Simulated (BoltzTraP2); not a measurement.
# LuCuS₂: S against the chemical potential

LuCuS₂ in the trigonal space group P3m1, a = 3.799 Å and c = 5.989 Å. Bands from the unnamed code with LDA, interpolated and summed by BoltzTraP2 with a constant relaxation time.

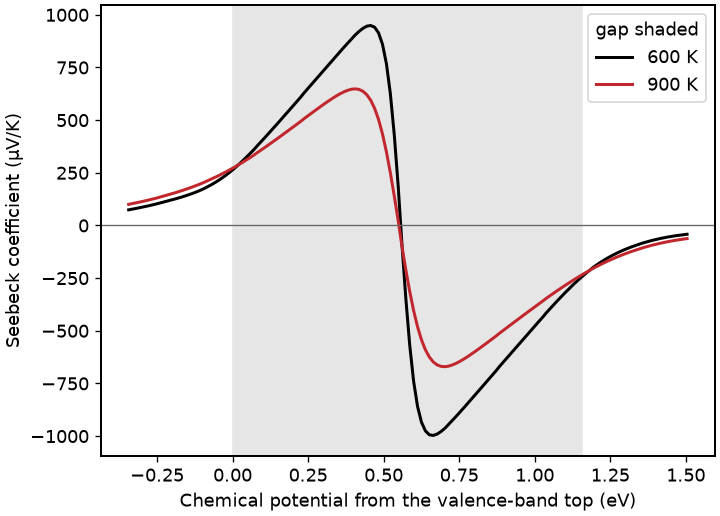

At 600 K S reaches 949 µV/K on the hole side of the gap and −997 µV/K on the electron side. It passes through zero at 0.56 eV, where the parts of holes and electrons cancel, close to the middle of the gap. The rule of Goldsmid and Sharp, E_g ≈ 2e|S|T at the largest |S|, gives 1.20 eV; the gap of these bands is 1.16 eV. LDA tends to make gaps too small, and the peaks with them. Whether LuCuS₂ takes this structure at room conditions isn't tested here.

Values given without a source come from calculations.

Measured cost of this study's runs, whether or not they are used above (LDA, LuCuS2, 4 atoms), all on 2 threads of AMD EPYC 9R45 (Zen 5), shared host:

| program | run | k-mesh | cutoff | dense mesh | wall time |
| --- | --- | --- | --- | --- | --- |
| unnamed code | SCF | 9×9×6 | 420 eV | – | 3.1 s |
| unnamed code | SCF, dense-mesh levels and bands, from a saved state | 9×9×6 | 420 eV | 18×18×10 | 12 s |
| BoltzTraP2 | BoltzTraP2 interpolation and integration | – | – | 18×18×10 | 3.3 s |
